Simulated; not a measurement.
**BClH4OSSi: one molecule under many settings**

Aim: run BClH4OSSi under a spread of inputs, and see what each costs and gives.

Program: an electronic-structure code, Gaussian basis. Level of theory: the settings change from run to run. These are calculated values, not measurements.

## Step 1: The geometry

The geometry comes from an earlier relaxation with PBE0-D4 in a triple-zeta def2 set; it is a stationary point, not always the lowest conformer.

SMILES `[SiH3]OB(S)Cl`, 9 atoms, charge 0, spin multiplicity 1.

Atoms are counted from 1 here; the program's logs count them from 0.

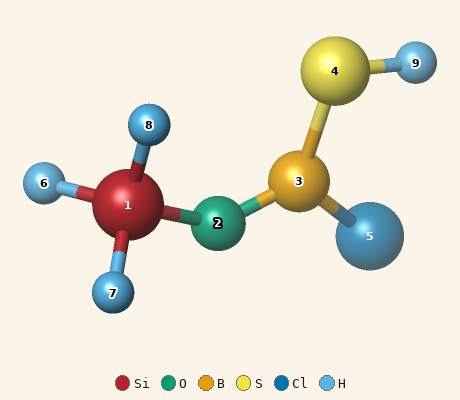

The geometry (colours as in the key); atoms are numbered from 1 in the order of the file.

## Step 2: B97M-V/aug-cc-pVTZ

Options: unrestricted orbitals.

Input file in.yaml:

```yaml
crystal:
  periodic: [false, false, false]
  atoms:
    - {symbol: Si, position_ang: [1.119487, 0.250952, 1.194083]}
    - {symbol: O, position_ang: [-0.026256, 0.766130, 0.116188]}
    - {symbol: B, position_ang: [-0.831947, 0.249237, -0.821642]}
    - {symbol: S, position_ang: [-0.852833, -1.531836, -1.161627]}
    - {symbol: Cl, position_ang: [-1.879282, 1.348088, -1.723686]}
    - {symbol: H, position_ang: [2.435889, 0.750157, 0.734990]}
    - {symbol: H, position_ang: [0.775994, 0.827678, 2.513074]}
    - {symbol: H, position_ang: [1.125366, -1.231598, 1.261800]}
    - {symbol: H, position_ang: [-1.777820, -1.475208, -2.130181]}
basis:
  gaussian: {orbitals: aug-cc-pVTZ}
magnetization: {spin_polarized: true, initial_magnetization: 0}
hamiltonian: {xc: {name: B97M-V}}
output: {forces: true}
```

Started as:

```sh
> dft run in.yaml --threads 4 --pin off --events-out ev --progress --plain --max-ram 10444MiB
```

Log, shortened:

```text
Functional definition: B97M-V
  name "B97M-V"
  cite "Mardirossian & Head-Gordon, J. Chem. Phys. 142, 074111 (2015) doi:10.1063/1.4907719"
  cite "Becke, J. Chem. Phys. 107, 8554 (1997) doi:10.1063/1.475007"
  cite "Vydrov & Van Voorhis, J. Chem. Phys. 133, 244103 (2010) doi:10.1063/1.3521275"
  # Of w^i u^j: cxij and so on, Table III.
[...]
  gx(w, u) = cx00 + cx01*u + cx02*u^2 + (cx10 + cx11*u)*w
  gss(w, u) = css00 + css02*u^2 + css10*w + (css32*w^3 + css42*w^4)*u^2
  gos(w, u) = cos00 + cos01*u + cos03*u^3 + cos10*w + cos32*w^3*u^2
[...]
      + integral(e_c_pw_mod_opposite_spin*gos(b97_w_opposite, b97_u_opposite)) + vv10(b, c)
1725 factors; their error is unknown
[...]
mean field -34022.68614706 eV, -1250.3106544996 hartree, gradient 4.9e-5 eV, S^2 0.000000; 0 other end points of the search recorded, 0 dependent functions left out
[...]
reference -34022.68625088 eV, -1250.3106583149 hartree; 32, 32 occupied and 302, 302 virtual orbitals, 1725 factors
Total energy: -34022.68625088 eV, -1250.3106583149 hartree
Atom 0 at     1.119487     0.250952     1.194083 Å, force    -0.035699     0.024238    -0.030947 eV/Å
Atom 1 at    -0.026256     0.766130     0.116188 Å, force    -0.014790    -0.018568    -0.019536 eV/Å
Atom 2 at    -0.831947     0.249237    -0.821642 Å, force     0.063468     0.007010     0.067603 eV/Å
Atom 3 at    -0.852833    -1.531836    -1.161627 Å, force    -0.026519    -0.020789    -0.029066 eV/Å
Atom 4 at    -1.879282     1.348088    -1.723686 Å, force    -0.013752     0.036310    -0.007567 eV/Å
Atom 5 at     2.435889     0.750157     0.734990 Å, force    -0.036365    -0.022229     0.027494 eV/Å
Atom 6 at     0.775994     0.827678     2.513074 Å, force     0.023862    -0.027469    -0.042852 eV/Å
Atom 7 at     1.125366    -1.231598     1.261800 Å, force     0.010732     0.033202     0.007759 eV/Å
Atom 8 at    -1.777820    -1.475208    -2.130181 Å, force     0.029064    -0.011706     0.027113 eV/Å
Dipole moment:     0.135334    -0.134906     0.115845 e Å
```

Wall time 39 s (4 threads of Arm Neoverse V1, shared host); peak memory 0.98 GiB.

Largest force 0.093 eV/Å, dipole 1.07 D, ⟨S²⟩ 0.000.

## Step 3: LC-wPBE/6-31++G**

Set apart from the defaults: high accuracy, the search for lower states set to off.

Edit in.yaml of step 2 so:

```diff
@@ -13,5 +13,6 @@
 basis:
-  gaussian: {orbitals: aug-cc-pVTZ}
-magnetization: {spin_polarized: true, initial_magnetization: 0}
-hamiltonian: {xc: {name: B97M-V}}
+  gaussian: {orbitals: "6-31++G**"}
+hamiltonian: {xc: {name: LC-wPBE}}
+accuracy: high
+scf: {lower_state_search: off}
 output: {forces: true}
```

Same command.

Log, shortened:

```text
Functional definition: LC-wPBE
  name "LC-wPBE"
  cite "Vydrov & Scuseria, J. Chem. Phys. 125, 234109 (2006) doi:10.1063/1.2409292"
  cite "Heyd & Scuseria, J. Chem. Phys. 120, 7274 (2004) doi:10.1063/1.1668634"
  cite "Ernzerhof & Perdew, J. Chem. Phys. 109, 3313 (1998) doi:10.1063/1.476928"
  cite "Perdew, Burke & Ernzerhof, Phys. Rev. Lett. 77, 3865 (1996) doi:10.1103/PhysRevLett.77.3865"
  parent pbe
[...]
2679 factors; integrals over basis functions are off by at most 3.8e-9 eV
773 factors; integrals over basis functions are off by at most 2.6e-9 eV
[...]
mean field -34016.14799923 eV, -1250.0703819984 hartree, gradient 4.2e-8 eV, S^2 0.000000; 0 other end points of the search recorded, 0 dependent functions left out
[...]
reference -34016.14799923 eV, -1250.0703819984 hartree; 32, 32 occupied and 99, 99 virtual orbitals, 2679 factors
[...]
Atom 0 at     1.119487     0.250952     1.194083 Å, force     0.503048    -0.135781     0.495312 eV/Å
Atom 1 at    -0.026256     0.766130     0.116188 Å, force    -0.387402     0.117670    -0.377998 eV/Å
Atom 2 at    -0.831947     0.249237    -0.821642 Å, force    -0.067257    -0.001332    -0.070309 eV/Å
Atom 3 at    -0.852833    -1.531836    -1.161627 Å, force    -0.122405     0.074654    -0.114627 eV/Å
Atom 4 at    -1.879282     1.348088    -1.723686 Å, force     0.028544    -0.011124     0.028369 eV/Å
Atom 5 at     2.435889     0.750157     0.734990 Å, force    -0.044920    -0.021118     0.008751 eV/Å
Atom 6 at     0.775994     0.827678     2.513074 Å, force     0.008597    -0.025124    -0.043395 eV/Å
Atom 7 at     1.125366    -1.231598     1.261800 Å, force    -0.006986     0.055536    -0.010009 eV/Å
Atom 8 at    -1.777820    -1.475208    -2.130181 Å, force     0.088782    -0.053380     0.083905 eV/Å
Dipole moment:     0.171869    -0.164273     0.146388 e Å
Checks for a lower state left out: stability, starts, cluster_reference, orbital_swaps, neighbouring_geometries, increment
```

Run time: 6.5 s. Hardware: 4 threads of Arm Neoverse V1, shared host.

Largest force 0.719 eV/Å, dipole 1.34 D.

## Step 4: PBE-QIDH/def2-TZVPD

Options: the search for lower states set to light.

Edit in.yaml of step 3 so:

```diff
@@ -13,6 +13,5 @@
 basis:
-  gaussian: {orbitals: "6-31++G**"}
-hamiltonian: {xc: {name: LC-wPBE}}
-accuracy: high
-scf: {lower_state_search: off}
+  gaussian: {orbitals: def2-TZVPD}
+hamiltonian: {xc: {name: PBE-QIDH}}
+scf: {lower_state_search: light}
 output: {forces: true}
```

The command is unchanged.

Log, shortened:

```text
Functional definition: PBE-QIDH
  name "PBE-QIDH"
  cite "Brémond, Sancho-García, Pérez-Jiménez & Adamo, J. Chem. Phys. 141, 031101 (2014) doi:10.1063/1.4890314"
  cite "Perdew, Burke & Ernzerhof, Phys. Rev. Lett. 77, 3865 (1996) doi:10.1103/PhysRevLett.77.3865"
[...]
1601 factors; integrals over basis functions are off by at most 8.5e-4 eV
[...]
mean field -34000.58104120 eV, -1249.4983068425 hartree, gradient 3.7e-6 eV, S^2 0.000000; 0 other end points of the search recorded, 0 dependent functions left out
17 core orbitals not correlated: weight in the atoms' cores, before any rotation towards them, 1.000 or more for the frozen orbitals, at most 0.000 for the correlated occupied ones
reference -34000.58106393 eV, -1249.4983076780 hartree; 15, 15 occupied and 216, 216 virtual orbitals, 1601 factors
second order -24.83180911 eV of doubles, -0.00000000 eV of singles
[...]
Total energy: -34008.85833364 eV, -1249.8024917291 hartree
Atom 0 at     1.119487     0.250952     1.194083 Å, force     0.005781     0.007813     0.006462 eV/Å
Atom 1 at    -0.026256     0.766130     0.116188 Å, force     0.004234    -0.086110    -0.014447 eV/Å
Atom 2 at    -0.831947     0.249237    -0.821642 Å, force     0.020078     0.023241     0.025034 eV/Å
Atom 3 at    -0.852833    -1.531836    -1.161627 Å, force    -0.123755     0.112172    -0.107975 eV/Å
Atom 4 at    -1.879282     1.348088    -1.723686 Å, force     0.082127    -0.090972     0.070308 eV/Å
Atom 5 at     2.435889     0.750157     0.734990 Å, force    -0.134006    -0.050146     0.044363 eV/Å
Atom 6 at     0.775994     0.827678     2.513074 Å, force     0.032746    -0.059492    -0.134968 eV/Å
Atom 7 at     1.125366    -1.231598     1.261800 Å, force    -0.008098     0.146269    -0.014876 eV/Å
Atom 8 at    -1.777820    -1.475208    -2.130181 Å, force     0.120893    -0.002775     0.126100 eV/Å
Dipole moment:     0.154822    -0.148784     0.132956 e Å
```

Run time: 20 s. Hardware: 4 threads of Arm Neoverse V1, shared host; peak memory 0.87 GiB.

Largest force 0.199 eV/Å, dipole 1.21 D.

## Step 5: wB97X-V/def2-SVPD

Set apart from the defaults: multiplicity 3, restricted open-shell orbitals.

Edit in.yaml of step 4 so:

```diff
@@ -13,5 +13,5 @@
 basis:
-  gaussian: {orbitals: def2-TZVPD}
-hamiltonian: {xc: {name: PBE-QIDH}}
-scf: {lower_state_search: light}
+  gaussian: {orbitals: def2-SVPD}
+magnetization: {spin_polarized: false, initial_magnetization: 2}
+hamiltonian: {xc: {name: wB97X-V}}
 output: {forces: true}
```

Same command.

Log, shortened:

```text
Functional definition: wB97X-V
  name "wB97X-V"
  cite "Mardirossian & Head-Gordon, Phys. Chem. Chem. Phys. 16, 9904 (2014) doi:10.1039/C3CP54374A"
  cite "Becke, J. Chem. Phys. 107, 8554 (1997) doi:10.1063/1.475007"
  cite "Vydrov & Van Voorhis, J. Chem. Phys. 133, 244103 (2010) doi:10.1063/1.3521275"
[...]
      + integral(e_c_pw_opposite_spin*poly(b97_u_opposite, cos0, cos1)) + vv10(b, c)
1458 factors; integrals over basis functions are off by at most 8.6e-4 eV
543 factors; integrals over basis functions are off by at most 2.6e-5 eV
[...]
mean field -34005.26877047 eV, -1249.6705777156 hartree, gradient 6.2e-6 eV, S^2 2.000000; 8 other end points of the search recorded, 0 dependent functions left out
[...]
reference -34005.26876824 eV, -1249.6705776338 hartree; 33, 31 occupied and 120, 122 virtual orbitals, 1458 factors
Total energy: -34005.26876824 eV, -1249.6705776338 hartree
Atom 0 at     1.119487     0.250952     1.194083 Å, force     0.033769     0.461719     0.083673 eV/Å
Atom 1 at    -0.026256     0.766130     0.116188 Å, force     1.775400     0.463139     1.968148 eV/Å
Atom 2 at    -0.831947     0.249237    -0.821642 Å, force    -1.128967     1.203287    -1.019891 eV/Å
Atom 3 at    -0.852833    -1.531836    -1.161627 Å, force     0.044402    -1.982008    -0.159687 eV/Å
Atom 4 at    -1.879282     1.348088    -1.723686 Å, force    -0.808756     0.241146    -0.738959 eV/Å
Atom 5 at     2.435889     0.750157     0.734990 Å, force     0.230539    -0.049267     0.033240 eV/Å
Atom 6 at     0.775994     0.827678     2.513074 Å, force     0.058086    -0.019271     0.201913 eV/Å
Atom 7 at     1.125366    -1.231598     1.261800 Å, force     0.007529    -0.247662    -0.005119 eV/Å
Atom 8 at    -1.777820    -1.475208    -2.130181 Å, force    -0.212003    -0.071082    -0.363319 eV/Å
Dipole moment:     0.125311    -0.899167    -0.022708 e Å
```

Wall time 45 s (4 threads of Arm Neoverse V1, shared host); peak memory 0.99 GiB.

Largest force 2.691 eV/Å, dipole 4.36 D.

## Step 6: rPW86-PBE/def2-TZVPD

Set apart from the defaults: atoms shaken by 0.08 Å.

Input file in.yaml:

```yaml
crystal:
  periodic: [false, false, false]
  atoms:
    - {symbol: Si, position_ang: [0.989283, 0.137833, 1.245245]}
    - {symbol: O, position_ang: [-0.009837, 0.743124, 0.084945]}
    - {symbol: B, position_ang: [-0.880880, 0.390895, -0.824126]}
    - {symbol: S, position_ang: [-0.791682, -1.463026, -1.244712]}
    - {symbol: Cl, position_ang: [-1.787821, 1.311171, -1.717537]}
    - {symbol: H, position_ang: [2.468687, 0.792508, 0.807815]}
    - {symbol: H, position_ang: [0.877727, 0.692928, 2.446883]}
    - {symbol: H, position_ang: [1.065122, -1.299298, 1.290447]}
    - {symbol: H, position_ang: [-1.770843, -1.475749, -2.159312]}
basis:
  gaussian: {orbitals: def2-TZVPD}
hamiltonian: {xc: {name: rPW86-PBE}}
```

Same command.

Log:

```text
Functional definition: rPW86-PBE
  name "rPW86-PBE"
  cite "Murray, Lee & Langreth, J. Chem. Theory Comput. 5, 2754 (2009) doi:10.1021/ct900365q"
  cite "Perdew, Burke & Ernzerhof, Phys. Rev. Lett. 77, 3865 (1996) doi:10.1103/PhysRevLett.77.3865"
  parent pbe
  exchange = rpw86_x
  correlation = pbe_c
1401 factors; their error is unknown
mean field evaluation 1: about -34053.5873 eV, gradient 7.1e1 eV
mean field evaluation 2: about -34001.7065 eV, gradient 1.7e2 eV
mean field evaluation 4: about -34062.3662 eV, gradient 1.3e1 eV
mean field evaluation 8: about -34062.7732 eV, gradient 2.8e-1 eV
mean field evaluation 16: about -34062.7575 eV, gradient 1.1e-4 eV
mean field -34062.75751303 eV, -1251.7832500374 hartree, gradient 3.2e-5 eV, S^2 0.000000; 0 other end points of the search recorded, 0 dependent functions left out
reference -34062.75767965 eV, -1251.7832561608 hartree; 32, 32 occupied and 216, 216 virtual orbitals, 1401 factors
Total energy: -34062.75767965 eV, -1251.7832561608 hartree
```

Wall time 7.5 s (4 threads of Arm Neoverse V1, shared host).

(Continued in part 2 of 2.)
